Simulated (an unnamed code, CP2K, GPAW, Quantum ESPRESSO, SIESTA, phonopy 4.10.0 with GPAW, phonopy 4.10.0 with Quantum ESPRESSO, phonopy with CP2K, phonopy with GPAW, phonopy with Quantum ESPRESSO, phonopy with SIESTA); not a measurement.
# GaAs (F-43m): modes at Γ in several programs

Aim: the zone-centre modes of GaAs (F-43m) from the forces on displaced atoms, in more than one program.

Method: DFT LDA, scalar-relativistic, plane waves, JTH PAW pseudopotentials (first level), in Quantum ESPRESSO 7.5.

## (1) Starting point

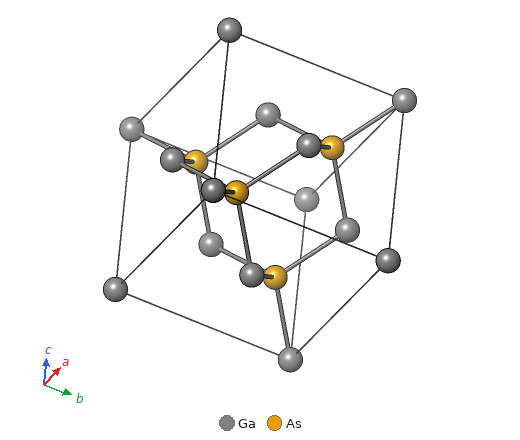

The starting structure, seen from a free direction (gallium grey, arsenic orange). This picture shows the conventional cell, with its axes. Bonds to atoms that aren't drawn are left out. Some periodic images of atoms are drawn too.

Coordinates:

```cif
data_structure
_symmetry_space_group_name_H-M 'P 1'
_symmetry_Int_Tables_number 1
_cell_length_a 3.9978
_cell_length_b 3.9978
_cell_length_c 3.9978
_cell_angle_alpha 60.000
_cell_angle_beta 60.000
_cell_angle_gamma 60.000
_cell_volume 45.18
loop_
_atom_site_label
_atom_site_type_symbol
_atom_site_fract_x
_atom_site_fract_y
_atom_site_fract_z
_atom_site_occupancy
Ga1 Ga 0.00000 0.00000 0.00000 1
As2 As 0.25000 0.25000 0.25000 1
```

## (2) A first look

A cheap run with smearing and empty bands tells whether the crystal has a gap, which sets the smearing width and the k meshes later on.

This step: DFT LDA, scalar-relativistic, plane waves, PAW; PAW set soft_1 (unnamed code).

Input file input.yaml:

```yaml
crystal:
  lattice:
    - [-2.82685, 0.0, 2.82685]
    - [0.0, 2.82685, 2.82685]
    - [-2.82685, 2.82685, 0.0]
  atoms:
    - { symbol: Ga, position: [0.0, 0.0, 0.0] }
    - { symbol: As, position: [0.25, 0.25, 0.25] }
kpoints:
  mp_grid: { grid: [6, 6, 6] }
hamiltonian:
  xc: lda
  pseudopotentials: { kind: paw, paw: { folder: soft_1 }, xc_functional: pbe }
scf:
  occupations: { method: gaussian, width: 0.1 }
output:
  forces: true
  stress: true
  eigenvalues: true
```

Launch:

```console
$ dft run input.yaml --threads 4 --pin off --max-ram 9216MiB --backend cpu --events-out ev --progress --plain --runs-dir out
```

Numbers of over 12 decimals in the logs are rounded to 6 here.

Log:

```text
Engine: dft, x86_64-unknown-linux-gnu
Pseudopotentials: kind: paw
Pseudopotential: Ga, paw, valence charge 13, recommended cutoff 420 eV (normal), soft_1/Ga.paw
Pseudopotential: As, paw, valence charge 15, recommended cutoff 420 eV (normal), soft_1/As.paw
Functional definition: SPW92
  exchange = slater_x
  correlation = pw_c
Crystal: 2 atoms, lattice volume = 45.179 Å³
Basis set: ecut = 420 eV, 893 PW (Γ)
Bands: 18, of which v1, the nominal top of the filled ones, is band 14 counted from 1 (13 counted from 0)
Symmetry: 24 space group operations
Space group: F-43m (ITA 216), of the structure as read, at distance tolerance 3.6e-5 Å
k-points: 16 of 216 (time reversal used)
Non-local potential: Ga, projectors of the file, l = 0: 2, l = 1: 2, l = 2: 3, l = 3: 1
Non-local potential: As, projectors of the file, l = 0: 2, l = 1: 2, l = 2: 3, l = 3: 1
[...]
E_ewald      = -2698.727786
  E_core_change = 3.803710  (= ΣΔE_core)
  E_smearing   = -0.000119  (= −TS)
  E_closure    = 0.000000  (closes the sum)
  Σ components = -8481.272157   (vs F -8481.272157, Δ=0.00e0)
--- Forces (eV/Å), atoms counted from 1 ---
  atom   1  Ga     0.00000000     0.00000000     0.00000000
  atom   2  As     0.00000000     0.00000000     0.00000000
  max |Σ_I F_I| component: 1.82e-17 eV/Å
--- Stress (GPa, compression-positive) ---
       -1.919890      -0.000000       0.000000
        0.000000      -1.919890       0.000000
        0.000000       0.000000      -1.919890
  P = ⅓ Tr σ = -1.9199 GPa (-19.199 kbar)
--- Band table (eV; the first three rows and the last of 16) ---
  k-point 0: bands = [... 10 lower, -5.1623, 7.6207, 7.6207, 7.6207, 7.9041, 11.3011, 11.3011, 11.3011]
  k-point 1: bands = [... 10 lower, -4.8430, 4.8371, 7.2377, 7.2377, 9.1027, 11.8485, 11.8485, 12.1902]
  k-point 2: bands = [... 10 lower, -4.0188, 2.1827, 6.6903, 6.6903, 8.6825, 12.2691, 12.2691, 14.7072]
  k-point 15: bands = [... 10 lower, -2.6272, 0.8790, 4.2549, 4.3958, 10.7922, 10.9825, 14.6285, 14.9362]
[key lines of the parts left out:]
SCF converged after 8 iterations
Free energy (F): -8481.272157 eV
Fermi energy:    7.778710 eV
```

Elapsed: 0.37 s, on 4 threads of AMD EPYC 9B45 (Zen 5), shared host; peak memory 0.34 GiB; 0.91 s of CPU time.

Worked out from the results:

```
pressure          : -1.920 GPa
volume per atom   : 22.59 Å³
gap on the k-mesh : 0.2834 eV
```

A gap of 0.28 eV on this mesh is too small to trust, so smearing is kept; the start stands at -1.9 GPa.

## (3) The level's own cell, Quantum ESPRESSO LDA

A level has its own equilibrium cell, which is sought here; levels that aren't relaxed below take the first one's cell. Plane waves with JTH PAW potentials: the basis doesn't move with the atoms and converges with the cutoff.

This step: DFT LDA, scalar-relativistic, plane waves, JTH PAW pseudopotentials (Quantum ESPRESSO 7.5).

Input file relax.py:

```python
import os
import numpy as np
from ase.io import read, write
from ase.calculators.espresso import Espresso, EspressoProfile
from ase.constraints import FixSymmetry
from ase.optimize import BFGS
from ase.filters import FrechetCellFilter

def calculator(label):
    return Espresso(profile=EspressoProfile(command='mpirun -n 4 pw.x -nk 4', pseudo_dir=os.path.abspath('pseudo')), directory=label,
                    pseudopotentials={'Ga': 'Ga.upf', 'As': 'As.upf'}, kpts=(10, 10, 10),
                    input_data=dict(ecutwfc=68.0, ecutrho=340.0, occupations='smearing', smearing='gaussian', degauss=0.002, conv_thr=1e-10,
                                    mixing_beta=0.7, electron_maxstep=200, tprnfor=True, tstress=True))

atoms = read('POSCAR')
atoms.set_constraint(FixSymmetry(atoms, symprec=1e-3))
atoms.calc = calculator('relax')
opt = BFGS(FrechetCellFilter(atoms), trajectory='relax.traj')
if not opt.run(fmax=0.002, steps=80):
    raise RuntimeError('relaxation not converged')
print('cell', atoms.cell.cellpar().round(4), 'volume per atom', round(atoms.get_volume() / len(atoms), 4))
```

Input file POSCAR:

```
Ga As
 1.0000000000000000
    -2.8268499999999999    0.0000000000000000    2.8268499999999999
     0.0000000000000000    2.8268499999999999    2.8268499999999999
    -2.8268499999999999    2.8268499999999999    0.0000000000000000
 Ga  As 
   1   1
Direct
 -0.0000000000000000  0.0000000000000000 -0.0000000000000000
  0.2500000000000000  0.2500000000000000  0.2499999999999999
```

Launch:

```console
$ python relax.py
```

Log:

```text
[clock times left out]
Step          Energy          fmax
BFGS:    0    -8479.139882        0.269796
BFGS:    1    -8479.142589        0.214543
BFGS:    2    -8479.146932        0.008328
BFGS:    3    -8479.146955        0.000202
cell [ 3.9614  3.9614  3.9614 60.     60.     60.    ] volume per atom 21.9792
```

The steps of the relaxation:

```
step  energy less that of the first step (eV)  volume (Å³)
   1                                   0.0000        45.18
   2                                  -0.0027        44.92
   3                                  -0.0071        43.92
   4                                  -0.0071        43.96
```

```
conventional cell, symmetrised  before  after  change
                         a (Å)   5.654  5.602  -0.9 %
                         b (Å)   5.654  5.602  -0.9 %
                         c (Å)   5.654  5.602  -0.9 %
              volume (Å³/atom)   22.59  21.98  -2.7 %
```

The relaxed structure:

```cif
data_structure
_symmetry_space_group_name_H-M 'P 1'
_symmetry_Int_Tables_number 1
_cell_length_a 3.9614
_cell_length_b 3.9614
_cell_length_c 3.9614
_cell_angle_alpha 60.000
_cell_angle_beta 60.000
_cell_angle_gamma 60.000
_cell_volume 43.96
loop_
_atom_site_label
_atom_site_type_symbol
_atom_site_fract_x
_atom_site_fract_y
_atom_site_fract_z
_atom_site_occupancy
Ga1 Ga 0.00000 0.00000 0.00000 1
As2 As 0.25000 0.25000 0.25000 1
```

Numbers from this step:

```yaml
volume_per_atom: 21.98 Å³
```

The cutoff is raised for this step, since the stress converges more slowly than the forces and a low one would shrink the cell.

## (4) Displaced cells, Quantum ESPRESSO LDA (own cell)

At the zone centre all cells move alike, so single atoms of the unit cell are moved, by 0.01 Å along the few directions that symmetry leaves unlike.

Input file forces.py:

```python
import os
import numpy as np
from ase.io import read, write
from ase.calculators.espresso import Espresso, EspressoProfile
from glob import glob

def calculator(label):
    return Espresso(profile=EspressoProfile(command='mpirun -n 4 pw.x -nk 4', pseudo_dir=os.path.abspath('pseudo')), directory=label,
                    pseudopotentials={'Ga': 'Ga.upf', 'As': 'As.upf'}, kpts=(10, 10, 10),
                    input_data=dict(ecutwfc=50.0, ecutrho=250.0, occupations='smearing', smearing='gaussian', degauss=0.002, conv_thr=1e-10,
                                    mixing_beta=0.7, electron_maxstep=200, tprnfor=True, tstress=False))

forces = []
for name in sorted(glob('POSCAR-*')):
    atoms = read(name, format='vasp')
    atoms.calc = calculator(name.replace('POSCAR', 'disp'))
    forces.append(atoms.get_forces())
    print(name, 'energy', round(atoms.get_potential_energy(), 6), 'eV  largest force', round(float(abs(forces[-1]).max()), 5), 'eV/A', flush=True)
np.save('forces.npy', np.array(forces))
```

Input file POSCAR:

```
Ga As
 1.0000000000000000
    -2.8011573000000003    0.0000000000000000    2.8011572999999994
     0.0000000000000000    2.8011572999999976    2.8011572999999990
    -2.8011573000000003    2.8011572999999976    0.0000000000000000
 Ga  As 
   1   1
Direct
 -0.0000000000000000  0.0000000000000000  0.0000000000000000
  0.2500000000000000  0.2500000000000000  0.2500000000000000
```

Input file displace.py:

```python
import phonopy
from phonopy.interface.calculator import read_crystal_structure, write_supercells_with_displacements

cell, info = read_crystal_structure('POSCAR', interface_mode='vasp')
ph = phonopy.Phonopy(cell, supercell_matrix=[1, 1, 1], primitive_matrix='P')
ph.generate_displacements(distance=0.01)
write_supercells_with_displacements('vasp', ph.supercell, ph.supercells_with_displacements)
ph.save('phonopy_disp.yaml')
print(len(ph.supercells_with_displacements), 'displaced supercells of', len(ph.supercell), 'atoms')
```

Launch:

```console
$ python displace.py
$ python forces.py
```

Log:

```text
POSCAR-001 energy -8479.140902 eV  largest force 0.06795 eV/A
POSCAR-002 energy -8479.140902 eV  largest force 0.06797 eV/A
```

The largest force component is 0.068 eV/Å. The forces are taken at 50 Ry, well under the cutoff of the relaxation, so they carry a larger basis error.

## (5) From forces to phonons, Quantum ESPRESSO LDA (own cell)

Forces over shifts give the constants, symmetry fills in the rest, and the drift of the forces is removed so that the acoustic modes vanish at Γ.

Input file phonons.py:

```python
import numpy as np
import phonopy

ph = phonopy.load('phonopy_disp.yaml', produce_fc=False, is_nac=False)
f = np.load('forces.npy')
ph.forces = f - f.mean(axis=1, keepdims=True)
ph.produce_force_constants()
ph.symmetrize_force_constants()
ph.run_qpoints([[0, 0, 0]])
print('THz', np.round(ph.qpoints.frequencies[0], 3))
ph.set_irreps([0, 0, 0], degeneracy_tolerance=0.05)
ph.show_irreps()
```

Launch:

```console
$ python phonons.py
```

Log:

```text
THz [0.    0.    0.    8.065 8.065 8.065]

-------------------------------
  Irreducible representations
-------------------------------
q-point: [0. 0. 0.]
Point group: -43m
Point group at q-point: -43m

Original rotation matrices:

     1         2         3         4         5         6
 --------  --------  --------  --------  --------  --------
  1  0  0  -1 -1 -1   0  1  0   0  0  1   0  0  1   1  0  0
  0  1  0   0  0  1   1  0  0  -1 -1 -1  -1 -1 -1   0  1  0
  0  0  1   1  0  0  -1 -1 -1   0  1  0   1  0  0  -1 -1 -1

     7         8         9        10        11        12
 --------  --------  --------  --------  --------  --------
 -1 -1 -1   0  1  0   0  0  1   1  0  0  -1 -1 -1   0  1  0
  0  0  1   1  0  0   0  1  0   0  0  1   1  0  0  -1 -1 -1
  0  1  0   0  0  1  -1 -1 -1   0  1  0   0  0  1   1  0  0

    13        14        15        16        17        18
 --------  --------  --------  --------  --------  --------
  1  0  0  -1 -1 -1   0  1  0   0  0  1  -1 -1 -1   0  1  0
 -1 -1 -1   0  1  0   0  0  1   1  0  0   0  1  0   0  0  1
  0  1  0   0  0  1   1  0  0  -1 -1 -1   1  0  0  -1 -1 -1

    19        20        21        22        23        24
 --------  --------  --------  --------  --------  --------
  0  0  1   1  0  0   0  1  0   0  0  1   1  0  0  -1 -1 -1
  1  0  0  -1 -1 -1  -1 -1 -1   0  1  0   0  0  1   1  0  0
  0  1  0   0  0  1   0  0  1   1  0  0  -1 -1 -1   0  1  0

Transformation matrix:

-0.500  0.000 -0.500
 0.000  0.500  0.500
 0.500  0.500  0.000

Rotation matrices after transformation matrix:

     E        S4        C2        S4        C2        sgd
 --------  --------  --------  --------  --------  --------
  1  0  0   0  1  0  -1  0  0   0 -1  0   1  0  0   0  1  0
  0  1  0  -1  0  0   0 -1  0   1  0  0   0 -1  0   1  0  0
  0  0  1   0  0 -1   0  0  1   0  0 -1   0  0 -1   0  0  1

    C2        sgd       C3        sgd       C3        S4
 --------  --------  --------  --------  --------  --------
 -1  0  0   0 -1  0   0  0  1   0  0 -1   0  0  1   0  0 -1
  0  1  0  -1  0  0   1  0  0   0  1  0  -1  0  0   0 -1  0
  0  0 -1   0  0  1   0  1  0  -1  0  0   0 -1  0   1  0  0

    C3        sgd       C3        S4        C3        S4
 --------  --------  --------  --------  --------  --------
  0  0 -1   0  0  1   0  0 -1   0  0  1   0  1  0  -1  0  0
  1  0  0   0  1  0  -1  0  0   0 -1  0   0  0  1   0  0 -1
  0 -1  0   1  0  0   0  1  0  -1  0  0   1  0  0   0  1  0

    C3        sgd       C3        sgd       C3        S4
 --------  --------  --------  --------  --------  --------
  0 -1  0   1  0  0   0 -1  0   1  0  0   0  1  0  -1  0  0
  0  0  1   0  0 -1   0  0 -1   0  0  1   0  0 -1   0  0  1
 -1  0  0   0 -1  0   1  0  0   0  1  0  -1  0  0   0 -1  0

Character table:

  1 (  -0.000): T2
    ( 3,   0.0) ( 1, 180.0) ( 1, 180.0) ( 1, 180.0) ( 1, 180.0) ( 1,   0.0)
    ( 1, 180.0) ( 1,   0.0) ( 0,   0.0) ( 1,   0.0) ( 0,   0.0) ( 1, 180.0)
    ( 0,   0.0) ( 1,   0.0) ( 0,   0.0) ( 1, 180.0) ( 0,   0.0) ( 1, 180.0)
    ( 0,   0.0) ( 1,   0.0) ( 0,   0.0) ( 1,   0.0) ( 0,   0.0) ( 1, 180.0)

  4 (   8.065): T2
    ( 3,   0.0) ( 1, 180.0) ( 1, 180.0) ( 1, 180.0) ( 1, 180.0) ( 1,   0.0)
    ( 1, 180.0) ( 1,   0.0) ( 0,   0.0) ( 1,   0.0) ( 0,   0.0) ( 1, 180.0)
    ( 0,   0.0) ( 1,   0.0) ( 0,   0.0) ( 1, 180.0) ( 0,   0.0) ( 1, 180.0)
    ( 0,   0.0) ( 1,   0.0) ( 0,   0.0) ( 1,   0.0) ( 0,   0.0) ( 1, 180.0)
```

Worked out from the results:

* highest optical zone-centre mode (no LO-TO term): 269.0 cm⁻¹
* lowest optical zone-centre mode: 269.0 cm⁻¹

No LO-TO term; unit eigenvectors of the mass-weighted matrix. Modes at Γ, with each element's share of the kinetic energy:

```
mode  frequency (cm⁻¹)  symmetry  Ga %  As %
   1               0.0        T2    48    52
   2               0.0        T2    48    52
   3               0.0        T2    48    52
   4             269.0        T2    52    48
   5             269.0        T2    52    48
   6             269.0        T2    52    48
```

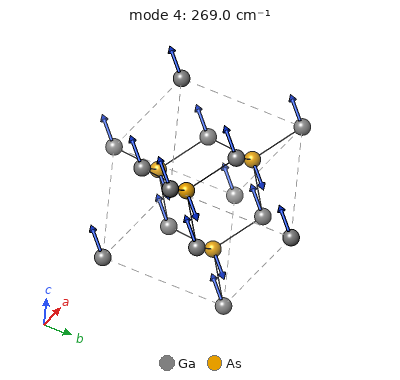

Displacement patterns of mode 4 at Γ; arrows are exaggerated. Bonds to atoms that aren't drawn are left out. Some periodic images of atoms are drawn too.

The lowest optical mode at Γ lies at 269 cm⁻¹.

## (6) Displaced cells, GPAW LDA

Plane waves don't move with the atoms and converge with the cutoff; the PAW setups add fixed atomic parts.

This step: DFT LDA, scalar-relativistic, plane waves, GPAW PAW setups (GPAW 26.7.0).

Input file forces.py:

```python
import os
import numpy as np
from ase.io import read, write
from gpaw import GPAW, PW, FermiDirac
from glob import glob
from ase.parallel import parprint, world

def calculator(label):
    return GPAW(mode=PW(500), xc='LDA', kpts={'size': (10, 10, 10), 'gamma': True}, occupations=FermiDirac(0.01),
                convergence={'forces': 1e-4, 'density': 1e-7}, maxiter=200, txt=label + '.txt')

forces = []
for name in sorted(glob('POSCAR-*')):
    atoms = read(name, format='vasp')
    atoms.calc = calculator(name.replace('POSCAR', 'disp'))
    forces.append(atoms.get_forces())
    parprint(name, 'energy', round(atoms.get_potential_energy(), 6), 'eV  largest force', round(float(abs(forces[-1]).max()), 5), 'eV/A', flush=True)
if world.rank == 0:
    np.save('forces.npy', np.array(forces))
```

POSCAR is that of step 4.

displace.py is that of step 4.

Launch:

```console
$ python displace.py
$ mpirun -n 4 gpaw python forces.py
```

Log:

```text
POSCAR-001 energy -9.611734 eV  largest force 0.0735 eV/A
POSCAR-002 energy -9.611734 eV  largest force 0.0735 eV/A
```

Numbers from this step:

| Item | Value |
| --- | --- |
| net force left over, by displaced cell | 0, 0 eV/Å |

The largest force component is 0.073 eV/Å.

## (7) From forces to phonons, GPAW LDA

phonons.py is that of step 5.

Launch:

```console
$ python phonons.py
```

Log:

```text
THz [-0.    -0.     0.     8.387  8.387  8.387]

-------------------------------
  Irreducible representations
-------------------------------
q-point: [0. 0. 0.]
Point group: -43m
Point group at q-point: -43m

Original rotation matrices:

     1         2         3         4         5         6
 --------  --------  --------  --------  --------  --------
  1  0  0  -1 -1 -1   0  1  0   0  0  1   0  0  1   1  0  0
  0  1  0   0  0  1   1  0  0  -1 -1 -1  -1 -1 -1   0  1  0
  0  0  1   1  0  0  -1 -1 -1   0  1  0   1  0  0  -1 -1 -1

     7         8         9        10        11        12
 --------  --------  --------  --------  --------  --------
 -1 -1 -1   0  1  0   0  0  1   1  0  0  -1 -1 -1   0  1  0
  0  0  1   1  0  0   0  1  0   0  0  1   1  0  0  -1 -1 -1
  0  1  0   0  0  1  -1 -1 -1   0  1  0   0  0  1   1  0  0

    13        14        15        16        17        18
 --------  --------  --------  --------  --------  --------
  1  0  0  -1 -1 -1   0  1  0   0  0  1  -1 -1 -1   0  1  0
 -1 -1 -1   0  1  0   0  0  1   1  0  0   0  1  0   0  0  1
  0  1  0   0  0  1   1  0  0  -1 -1 -1   1  0  0  -1 -1 -1

    19        20        21        22        23        24
 --------  --------  --------  --------  --------  --------
  0  0  1   1  0  0   0  1  0   0  0  1   1  0  0  -1 -1 -1
  1  0  0  -1 -1 -1  -1 -1 -1   0  1  0   0  0  1   1  0  0
  0  1  0   0  0  1   0  0  1   1  0  0  -1 -1 -1   0  1  0

Transformation matrix:

-0.500  0.000 -0.500
 0.000  0.500  0.500
 0.500  0.500  0.000

Rotation matrices after transformation matrix:

     E        S4        C2        S4        C2        sgd
 --------  --------  --------  --------  --------  --------
  1  0  0   0  1  0  -1  0  0   0 -1  0   1  0  0   0  1  0
  0  1  0  -1  0  0   0 -1  0   1  0  0   0 -1  0   1  0  0
  0  0  1   0  0 -1   0  0  1   0  0 -1   0  0 -1   0  0  1

    C2        sgd       C3        sgd       C3        S4
 --------  --------  --------  --------  --------  --------
 -1  0  0   0 -1  0   0  0  1   0  0 -1   0  0  1   0  0 -1
  0  1  0  -1  0  0   1  0  0   0  1  0  -1  0  0   0 -1  0
  0  0 -1   0  0  1   0  1  0  -1  0  0   0 -1  0   1  0  0

    C3        sgd       C3        S4        C3        S4
 --------  --------  --------  --------  --------  --------
  0  0 -1   0  0  1   0  0 -1   0  0  1   0  1  0  -1  0  0
  1  0  0   0  1  0  -1  0  0   0 -1  0   0  0  1   0  0 -1
  0 -1  0   1  0  0   0  1  0  -1  0  0   1  0  0   0  1  0

    C3        sgd       C3        sgd       C3        S4
 --------  --------  --------  --------  --------  --------
  0 -1  0   1  0  0   0 -1  0   1  0  0   0  1  0  -1  0  0
  0  0  1   0  0 -1   0  0 -1   0  0  1   0  0 -1   0  0  1
 -1  0  0   0 -1  0   1  0  0   0  1  0  -1  0  0   0 -1  0

Character table:

  1 (  -0.000): T2
    ( 3,   0.0) ( 1, 180.0) ( 1, 180.0) ( 1, 180.0) ( 1, 180.0) ( 1,   0.0)
    ( 1, 180.0) ( 1,   0.0) ( 0,   0.0) ( 1,   0.0) ( 0,   0.0) ( 1, 180.0)
    ( 0,   0.0) ( 1,   0.0) ( 0,   0.0) ( 1, 180.0) ( 0,   0.0) ( 1, 180.0)
    ( 0,   0.0) ( 1,   0.0) ( 0,   0.0) ( 1,   0.0) ( 0,   0.0) ( 1, 180.0)

  4 (   8.387): T2
    ( 3,   0.0) ( 1, 180.0) ( 1, 180.0) ( 1, 180.0) ( 1, 180.0) ( 1,   0.0)
    ( 1, 180.0) ( 1,   0.0) ( 0,   0.0) ( 1,   0.0) ( 0,   0.0) ( 1, 180.0)
    ( 0,   0.0) ( 1,   0.0) ( 0,   0.0) ( 1, 180.0) ( 0,   0.0) ( 1, 180.0)
    ( 0,   0.0) ( 1,   0.0) ( 0,   0.0) ( 1,   0.0) ( 0,   0.0) ( 1, 180.0)
```

Worked out from the results:

* highest optical zone-centre mode (no LO-TO term): 279.8 cm⁻¹
* lowest optical zone-centre mode: 279.8 cm⁻¹

No LO-TO term; unit eigenvectors of the mass-weighted matrix. The modes at Γ (shares of kinetic energy by element, %):

```
mode  frequency (cm⁻¹)  symmetry  Ga %  As %
   1               0.0        T2    48    52
   2               0.0        T2    48    52
   3               0.0        T2    48    52
   4             279.8        T2    52    48
   5             279.8        T2    52    48
   6             279.8        T2    52    48
```

The highest optical mode goes from 269 cm⁻¹ in the first level to 280 cm⁻¹ in the same cell.

## (8) Side by side: Quantum ESPRESSO LDA JTH PAW 50 (own cell) and GPAW LDA 500

Both runs label their modes, so like is set beside like.

Worked out from the results:

```
root-mean-square difference : 10.75 cm⁻¹
largest difference          : 10.75 cm⁻¹
```

Optical modes, paired by symmetry label. Frequencies side by side, by row:

```
q (reciprocal lattice)  mode  Quantum ESPRESSO LDA JTH PAW 50 (own cell) (cm⁻¹)  GPAW LDA 500 (cm⁻¹)
                 0 0 0     4                                                269                279.8
                 0 0 0     5                                                269                279.8
                 0 0 0     6                                                269                279.8
```

The largest difference on the solved modes is 10.8 cm⁻¹, 4.0 % of the first level's highest frequency, on a mode that goes from 269 to 280 cm⁻¹.

[end of part 1 of 2]

[Host names and launcher messages were left out of these logs when they were recorded.]

[Logs are printed without paths, hosts, clocks, repeated set-up lines and the standing remarks that a program may print on its own settings, such as how far it seeks lower states.]

[Hosts, paths, dates, database ids (printed as entryN), source tags and the programs' standing remarks are cut or masked in the printed files.]
